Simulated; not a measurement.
# GaH₃ (triplet): inputs that go wrong at a displaced geometry (v2)

3 inputs are run for GaH₃ (triplet) as typed; the log has to tell whether the result can be used and what must change.

Method: the settings change from run to run; program: unnamed code, Gaussian basis.

23 further runs of the same task are left out: 8 for a known fault of the program, 6 that didn't finish, 9 set aside as unsound or not needed. Runs told in other sessions of the task aren't counted.

### Step 1. What is computed

The geometry is a PBE0/def2-TZVP stationary point (not a proven minimum) with its atoms shifted at random (size 0.100 Å). No spin-orbit coupling is included. The filled d shell of Ga may be among the frozen orbitals whatever the setting's name suggests.

4 atoms, charge 0, spin multiplicity 3.

Atoms are counted from 1 here; the program's logs count them from 0.

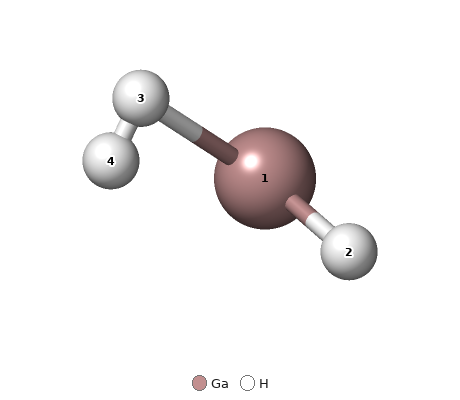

The geometry (gallium pink, hydrogen white); atoms are numbered from 1 in the order of the file.

### Step 2. Try 1

in.yaml reads:

```yaml
crystal:
  periodic: [false, false, false]
  atoms:
    - {symbol: Ga, position_ang: [0.003578, 0.029042, -0.046203]}
    - {symbol: H, position_ang: [-0.161296, -1.467909, -0.530387]}
    - {symbol: H, position_ang: [0.320743, -0.242892, 1.854087]}
    - {symbol: H, position_ang: [-0.406985, -0.298161, 1.872301]}
basis:
  gaussian: {orbitals: cc-pVTZ}
magnetization: {spin_polarized: false, initial_magnetization: 2}
correlation: {method: sc_nevpt2, electrons: outside_noble_gas, active_space: {window: {electrons: 4, orbitals: 4}, places: [1, 2]}}
```

Run with:

```console
$ dft run in.yaml --threads 1 --pin off --events-out ev --progress --plain --max-ram 2393MiB
```

What it wrote:

```text
Error: invalid value for `correlation.active_space`: name one of window, places and ras
```

Wall time 0.03 s (1 thread of Intel Xeon Platinum 8488C, shared host).

**Diagnosis.** The run was refused. The active space is defined twice. Fix: keep one definition.

### Step 3. Try 2

in.yaml reads:

```yaml
crystal:
  periodic: [false, false, false]
  atoms:
    - {symbol: Ga, position_ang: [0.003578, 0.029042, -0.046203]}
    - {symbol: H, position_ang: [-0.161296, -1.467909, -0.530387]}
    - {symbol: H, position_ang: [0.320743, -0.242892, 1.854087]}
    - {symbol: H, position_ang: [-0.406985, -0.298161, 1.872301]}
basis:
  gaussian: {orbitals: def2-SVP}
magnetization: {spin_polarized: false, initial_magnetization: 2}
correlation: {active_space: {window: {electrons: 4, orbitals: 4}, places: [1, 2]}}
scf: {lower_state_search: full}
```

Same command.

What it wrote:

```text
Error: invalid value for `correlation.active_space`: name one of window, places and ras
```

It took 0.03 s on 1 thread of Intel Xeon Platinum 8488C, shared host.

Diagnosis: The run was refused. The active space is defined twice. To mend it, keep one definition.

### Step 4. Try 3

in.yaml reads:

```yaml
crystal:
  periodic: [false, false, false]
  atoms:
    - {symbol: Ga, position_ang: [0.003578, 0.029042, -0.046203]}
    - {symbol: H, position_ang: [-0.161296, -1.467909, -0.530387]}
    - {symbol: H, position_ang: [0.320743, -0.242892, 1.854087]}
    - {symbol: H, position_ang: [-0.406985, -0.298161, 1.872301]}
basis:
  gaussian: {orbitals: 6-31G}
magnetization: {spin_polarized: true, initial_magnetization: 6}
correlation: {method: bccd_t, electrons: all}
scf: {lower_state_search: off}
```

Same command.

What it wrote, cut to the lines that bear on the results:

```text
Functional definition: HF
  name "HF"
  cite "Fock, Z. Phys. 61, 126 (1930) doi:10.1007/BF01340294"
  parent pbe
[...]
350 factors; integrals over basis functions are off by at most 1.3e-3 eV
[...]
mean field -52350.94744422 eV, -1923.8618338283 hartree, gradient 3.0e-6 eV, S^2 12.000876; 0 other end points of the search recorded, 0 dependent functions left out
reference -52350.94744422 eV, -1923.8618338283 hartree; 20, 14 occupied and 15, 21 virtual orbitals, 350 factors
second order -5.92183956 eV of doubles, -0.00000000 eV of singles
cycle   1  -5.10871085 eV  change    8.1e-1 eV  update   4.5e-2
[...]
cycle  10  -5.31757574 eV  change    2.0e-5 eV  update   2.9e-5
perturbative correction -0.09816988 eV, -0.0036076766 hartree
Total energy: -52356.36318983 eV, -1924.0608588088 hartree
Checks for a lower state left out: stability, starts, cluster_reference, orbital_swaps, neighbouring_geometries, increment
```

Run time: 1.8 s. Hardware: 1 thread of Intel Xeon Platinum 8488C, shared host.

**Diagnosis.** The run converged, which proves nothing about the input. Far too many unpaired electrons are asked for. Its energy belongs to the state of multiplicity 7, not to the triplet that was meant. Fix: set initial_magnetization to that of the wanted state.

### Step 5. Summary

```csv
try,level,ended,cause,time
1,"NEVPT2(4,4)/cc-pVTZ",refused,the active space is defined twice,0.03 s
2,"CASSCF(4,4)/def2-SVP",refused,the active space is defined twice,0.03 s
3,BCCD(T) on UHF/6-31G,converged,far too many unpaired electrons are asked for,1.8 s
```

2 refused, 1 converged. The input that converges on a wrong geometry or spin is the dangerous one: no error points at it, so geometry and ⟨S²⟩ have to be checked.
